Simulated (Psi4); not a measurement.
# CAM-B3LYP/def2-SVP run of C4H6 (cyclobutene)

What is the vertical ionisation energy of C4H6 (cyclobutene) at CAM-B3LYP/def2-SVP? 

The calculation is run with Psi4 1.11.

3 further runs of the same task are left out: 3 set aside as unsound or not needed.

**Experimental background.**

NIST CCCBDB quotes, for the gas: dipole moment 0.13 D.

The runs below are set against these values where they give the same quantity.

## 1. The molecule

C4H6: 10 atoms, total charge 0, spin state singlet. SMILES: `C1=CCC1`. Geometry: relaxed at PBE0-D4/def2-TZVP.

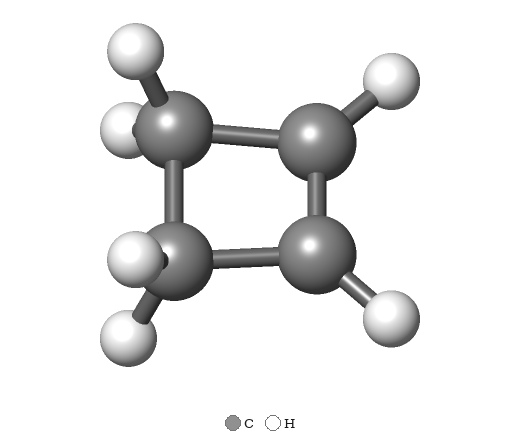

The structure, seen from a chosen angle (carbon grey, hydrogen white).

## 2. Energy and gradient at CAM-B3LYP/def2-SVP

Contents of c4h6.xyz:

```xyz
10
C4H6
C     -0.330000     1.010500    -0.386400
C     -1.095000     0.121800     0.249600
C      0.015700    -0.884200     0.415100
C      0.909300     0.154000    -0.327900
H     -0.516400     1.994800    -0.800900
H     -2.137500     0.111500     0.547000
H     -0.118800    -1.833400    -0.110700
H      0.317500    -1.095900     1.444600
H      1.737300     0.553600     0.264000
H      1.301000    -0.184000    -1.291300
```

Contents of run.py:

```python
import numpy as np
from ase.calculators.psi4 import Psi4
from ase.io import read

atoms = read('c4h6.xyz')
calc = Psi4(atoms=atoms, method='cam-b3lyp', basis='def2-SVP', memory='1600MB', num_threads=1, charge=0, multiplicity=1, label='calc')
calc.psi4.set_options({'puream': True, 'e_convergence': 1e-09, 'd_convergence': 1e-08, 'scf_type': 'pk', 'dft_radial_points': 99, 'dft_spherical_points': 590})
atoms.calc = calc

forces = atoms.get_forces()
print(f'energy: {atoms.get_potential_energy():.6f} eV')
print('forces / eV A^-1')
print(np.round(forces, 5))
```

Run with:

```
python run.py
```

calc.dat:

```text
gradient() will perform analytic gradient computation.

   => Loading Basis Set <=

    Name: DEF2-SVP
    Role: ORBITAL
    Keyword: BASIS

         ---------------------------------------------------------
                                   SCF
                              RKS Reference
                        1 Threads,   1525 MiB Core
         ---------------------------------------------------------

  ==> Geometry <==

    Molecular point group: c1
    Full point group: C1

    Geometry (in Angstrom), charge = 0, multiplicity = 1:

       Center              X                  Y                   Z               Mass
    ------------   -----------------  -----------------  -----------------  -----------------
         C           -0.229858600636     0.929676713677    -0.376370060866    12.000000000000
         C           -0.994858600636     0.040976713677     0.259629939134    12.000000000000
         C            0.115841399364    -0.965023286323     0.425129939134    12.000000000000
         C            1.009441399364     0.073176713677    -0.317870060866    12.000000000000
         H           -0.416258600636     1.913976713677    -0.790870060866     1.007825032230
         H           -2.037358600636     0.030676713677     0.557029939134     1.007825032230
         H           -0.018658600636    -1.914223286323    -0.100670060866     1.007825032230
         H            0.417641399364    -1.176723286323     1.454629939134     1.007825032230
         H            1.837441399364     0.472776713677     0.274029939134     1.007825032230
         H            1.401141399364    -0.264823286323    -1.281270060866     1.007825032230

  Running in c1 symmetry.

  Rotational constants: A =      0.43638  B =      0.41342  C =      0.23076 [cm^-1]
  Rotational constants: A =  13082.22142  B =  12393.89162  C =   6918.11992 [MHz]
  Nuclear repulsion =  113.694935757934644

  Charge       = 0
  Multiplicity = 1
  Electrons    = 30
  Nalpha       = 15
  Nbeta        = 15

  ==> Algorithm <==

  SCF Algorithm Type is PK.
  DIIS enabled.
  MOM disabled.
  Fractional occupation disabled.
  Guess Type is SAD.
  Energy threshold   = 1.00e-09
  Density threshold  = 1.00e-08
  Integral threshold = 1.00e-12

  ==> Primary Basis <==

  Basis Set: DEF2-SVP
    Blend: DEF2-SVP
    Number of shells: 42
    Number of basis functions: 86
    Number of Cartesian functions: 90
    Spherical Harmonics?: true
    Max angular momentum: 2

  ==> DFT Potential <==

   => LibXC <=

    Version 7.1.2

   => Composite Functional: CAM-B3LYP <=

    CAM-B3LYP Hyb-GGA Exchange-Correlation Functional

    Deriv               =              1
    GGA                 =           TRUE
    Meta                =          FALSE

    Exchange Hybrid     =           TRUE
    MP2 Hybrid          =          FALSE

   => Exchange Functionals <=

    0.3500         Becke 88 [omega = 0.3300]
    0.4600   Short-range recipe for B88 functional - erf [omega = 0.3300]

   => Exact (HF) Exchange <=

    0.4600            HF,LR [omega = 0.3300]
    0.1900               HF

   => Correlation Functionals <=

    0.1900   Vosko, Wilk & Nusair (VWN5)
    0.8100   Lee, Yang & Parr

   => LibXC Density Thresholds  <==

    XC_HYB_GGA_XC_CAM_B3LYP:  1.00E-14

   => Molecular Quadrature <=

    Radial Scheme          =       TREUTLER
    Pruning Scheme         =           NONE
    Nuclear Scheme         =       TREUTLER

    Blocking Scheme        =         OCTREE
    BS radius alpha        =              1
    Pruning alpha          =              1
    Radial Points          =             99
    Spherical Points       =            590
    Total Points           =         547237
    Total Blocks           =           3891
    Max Points             =            256
    Max Functions          =             86
    Weights Tolerance      =       1.00E-15

  ==> Integral Setup <==

  Using in-core PK algorithm.
   Calculation information:
      Number of atoms:                  10
      Number of AO shells:              42
      Number of primitives:             78
      Number of atomic orbitals:        90
      Number of basis functions:        86

      Integral cutoff                 1.00e-12
      Number of threads:                 1

  Performing in-core PK
  Using 20998233 doubles for integral storage.
  We computed 405102 shell quartets total.
  Whereas there are 408156 unique shell quartets.

  Computing range-separated integrals for PK
  We computed 405102 wK shell quartets total.
  Whereas there are 408156 wK unique shell quartets.

  ==> DiskJK: Disk-Based J/K Matrices <==

    J tasked:                  Yes
    K tasked:                  Yes
    wK tasked:                 Yes
    Omega:               3.300E-01
    Memory [MiB]:              417
    Schwarz Cutoff:          1E-12

  Cached 50.0% of DFT collocation blocks in 0.613 [GiB].

  Minimum eigenvalue in the overlap matrix is 5.1028328389E-04.
  Reciprocal condition number of the overlap matrix is 7.8722995100E-05.
    Using symmetric orthogonalization.

  ==> Pre-Iterations <==

  SCF Guess: Superposition of Atomic Densities via on-the-fly atomic UHF (no occupation information).

   -------------------------
    Irrep   Nso     Nmo
   -------------------------
     A         86      86
   -------------------------
    Total      86      86
   -------------------------

  ==> Iterations <==

                        Total Energy        Delta E     RMS |[F,P]|

   @RKS iter SAD:  -155.41901463979380   -1.55419e+02   0.00000e+00
   @RKS iter   1:  -155.54045597065343   -1.21441e-01   7.19303e-03 ADIIS/DIIS
   @RKS iter   2:  -155.57879799900013   -3.83420e-02   6.87048e-03 ADIIS/DIIS
   @RKS iter   3:  -155.76109944258531   -1.82301e-01   2.82753e-04 ADIIS/DIIS
   @RKS iter   4:  -155.76139673779446   -2.97295e-04   9.19168e-05 DIIS
   @RKS iter   5:  -155.76142876083944   -3.20230e-05   4.23537e-05 DIIS
   @RKS iter   6:  -155.76143581265677   -7.05182e-06   3.92273e-06 DIIS
   @RKS iter   7:  -155.76143593661254   -1.23956e-07   4.13991e-07 DIIS
   @RKS iter   8:  -155.76143593861258   -2.00004e-09   9.23326e-08 DIIS
   @RKS iter   9:  -155.76143593865049   -3.79146e-11   6.65194e-08 DIIS
   @RKS iter  10:  -155.76143593866692   -1.64277e-11   1.78649e-08 DIIS
   @RKS iter  11:  -155.76143593866871   -1.79057e-12   1.15489e-09 DIIS
  Energy and wave function converged.

  ==> Post-Iterations <==

   Electrons on quadrature grid:
      Ntotal   =   29.9999991446 ; deviation = -8.554e-07

    Orbital Energies [Eh]
    ---------------------

    Doubly Occupied:

       1A    -10.256617     2A    -10.256576     3A    -10.254417
       4A    -10.253693     5A     -0.936502     6A     -0.726941
       7A     -0.714202     8A     -0.578467     9A     -0.569556
      10A     -0.529055    11A     -0.449520    12A     -0.422772
      13A     -0.392460    14A     -0.381775    15A     -0.309680

    Virtual:

      16A      0.070851    17A      0.119291    18A      0.150848
      19A      0.153540    20A      0.154564    21A      0.179165
      22A      0.228253    23A      0.229244    24A      0.244394
      25A      0.354211    26A      0.424470    27A      0.464923
      28A      0.481906    29A      0.506305    30A      0.513351
      31A      0.539789    32A      0.579423    33A      0.645591
      34A      0.650774    35A      0.658531    36A      0.703263
      37A      0.721638    38A      0.732602    39A      0.734767
      40A      0.735872    41A      0.751050    42A      0.758750
      43A      0.789892    44A      0.873680    45A      0.882087
      46A      0.918168    47A      1.118905    48A      1.206805
      49A      1.208814    50A      1.333203    51A      1.408719
      52A      1.479293    53A      1.613907    54A      1.616625
      55A      1.616743    56A      1.725251    57A      1.796425
      58A      1.820905    59A      1.823157    60A      1.835704
      61A      1.870357    62A      1.905034    63A      1.981598
      64A      1.998991    65A      2.049795    66A      2.053663
      67A      2.062975    68A      2.112320    69A      2.189855
      70A      2.213155    71A      2.315338    72A      2.361975
      73A      2.382373    74A      2.439814    75A      2.587301
      76A      2.613983    77A      2.647403    78A      2.653518
      79A      2.780953    80A      2.804846    81A      2.897024
      82A      2.961248    83A      2.962024    84A      3.115894
      85A      3.190377    86A      3.508200

    Final Occupation by Irrep:
              A
    DOCC [    15 ]
    NA   [    15 ]
    NB   [    15 ]

  @RKS Final Energy:  -155.76143593866871

   => Energetics <=

    Nuclear Repulsion Energy =            113.6949357579346440
    One-Electron Energy =                -433.1880305040976396
    Two-Electron Energy =                 180.8712530721322480
    DFT Exchange-Correlation Energy =     -17.1395942646379247
    Empirical Dispersion Energy =           0.0000000000000000
    VV10 Nonlocal Energy =                  0.0000000000000000
    Total Energy =                       -155.7614359386687113

Computation Completed

Properties will be evaluated at   0.000000,   0.000000,   0.000000 [a0]

Properties computed using the SCF density matrix

 Multipole Moments:

 ------------------------------------------------------------------------------------
     Multipole            Electronic (a.u.)      Nuclear  (a.u.)        Total (a.u.)
 ------------------------------------------------------------------------------------

 L = 1.  Multiply by 2.5417464519 to convert [e a0] to [Debye]
 Dipole X            :         -1.0662305            1.1099155            0.0436850
 Dipole Y            :          0.8450365           -0.8796648           -0.0346283
 Dipole Z            :         -0.1016440            0.1058212            0.0041773
 Magnitude           :                                                    0.0559012

 ------------------------------------------------------------------------------------

	total time  =         51 seconds =       0.85 minutes

         ------------------------------------------------------------
                                   SCF GRAD
         ------------------------------------------------------------

  ==> Geometry <==

    Molecular point group: c1
    Full point group: C1

    Geometry (in Angstrom), charge = 0, multiplicity = 1:

       Center              X                  Y                   Z               Mass
    ------------   -----------------  -----------------  -----------------  -----------------
         C           -0.229858600636     0.929676713677    -0.376370060866    12.000000000000
         C           -0.994858600636     0.040976713677     0.259629939134    12.000000000000
         C            0.115841399364    -0.965023286323     0.425129939134    12.000000000000
         C            1.009441399364     0.073176713677    -0.317870060866    12.000000000000
         H           -0.416258600636     1.913976713677    -0.790870060866     1.007825032230
         H           -2.037358600636     0.030676713677     0.557029939134     1.007825032230
         H           -0.018658600636    -1.914223286323    -0.100670060866     1.007825032230
         H            0.417641399364    -1.176723286323     1.454629939134     1.007825032230
         H            1.837441399364     0.472776713677     0.274029939134     1.007825032230
         H            1.401141399364    -0.264823286323    -1.281270060866     1.007825032230

  Nuclear repulsion =  113.694935757934644

  ==> Basis Set <==

  Basis Set: DEF2-SVP
    Blend: DEF2-SVP
    Number of shells: 42
    Number of basis functions: 86
    Number of Cartesian functions: 90
    Spherical Harmonics?: true
    Max angular momentum: 2

  ==> DirectJKGrad: Integral-Direct SCF Gradients <==

    Gradient:                    1
    J tasked:                  Yes
    K tasked:                  Yes
    wK tasked:                 Yes
    Omega:               3.300E-01
    Integrals threads:           1
    Schwarz Cutoff:          1E-12

  ==> DFT Potential <==

   => LibXC <=

    Version 7.1.2

   => Composite Functional: CAM-B3LYP <=

    CAM-B3LYP Hyb-GGA Exchange-Correlation Functional

    Deriv               =              1
    GGA                 =           TRUE
    Meta                =          FALSE

    Exchange Hybrid     =           TRUE
    MP2 Hybrid          =          FALSE

   => Exchange Functionals <=

    0.3500         Becke 88 [omega = 0.3300]
    0.4600   Short-range recipe for B88 functional - erf [omega = 0.3300]

   => Exact (HF) Exchange <=

    0.4600            HF,LR [omega = 0.3300]
    0.1900               HF

   => Correlation Functionals <=

    0.1900   Vosko, Wilk & Nusair (VWN5)
    0.8100   Lee, Yang & Parr

   => LibXC Density Thresholds  <==

    XC_HYB_GGA_XC_CAM_B3LYP:  1.00E-14

   => Molecular Quadrature <=

    Radial Scheme          =       TREUTLER
    Pruning Scheme         =           NONE
    Nuclear Scheme         =       TREUTLER

    Blocking Scheme        =         OCTREE
    BS radius alpha        =              1
    Pruning alpha          =              1
    Radial Points          =             99
    Spherical Points       =            590
    Total Points           =         547237
    Total Blocks           =           3891
    Max Points             =            256
    Max Functions          =             86
    Weights Tolerance      =       1.00E-15

  -Total Gradient:
     Atom            X                  Y                   Z
    ------   -----------------  -----------------  -----------------
       1       -0.000731429528     0.000482930689    -0.000015498681
       2       -0.000671441879     0.000623504897    -0.000118665583
       3       -0.000725744954    -0.002306931706     0.001231436992
       4        0.002165692678     0.001149636061    -0.001093304179
       5        0.001190803231    -0.005593178305     0.002316223348
       6        0.005962211460    -0.000067021381    -0.001636772032
       7        0.000739708829     0.004985052751     0.002531738265
       8       -0.001435015817     0.001257706235    -0.005231740528
       9       -0.004351547604    -0.002102849531    -0.002864238989
      10       -0.002143026638     0.001570982608     0.004880842062

	total time  =         21 seconds =       0.35 minutes
```

The script printed:

```text
energy: -4238.484561 eV
forces / eV A^-1
[[ 0.03761 -0.02483  0.0008 ]
 [ 0.03453 -0.03206  0.0061 ]
 [ 0.03732  0.11863 -0.06332]
 [-0.11136 -0.05912  0.05622]
 [-0.06123  0.28761 -0.1191 ]
 [-0.30659  0.00345  0.08417]
 [-0.03804 -0.25634 -0.13019]
 [ 0.07379 -0.06467  0.26903]
 [ 0.22377  0.10813  0.14729]
 [ 0.1102  -0.08078 -0.25098]]
```

Run time: 76 s. Hardware: 1 thread of Intel Xeon at 2.50GHz (Skylake/Cascade Lake), shared host; peak memory 1 GiB.

[end of part 1 of 2]
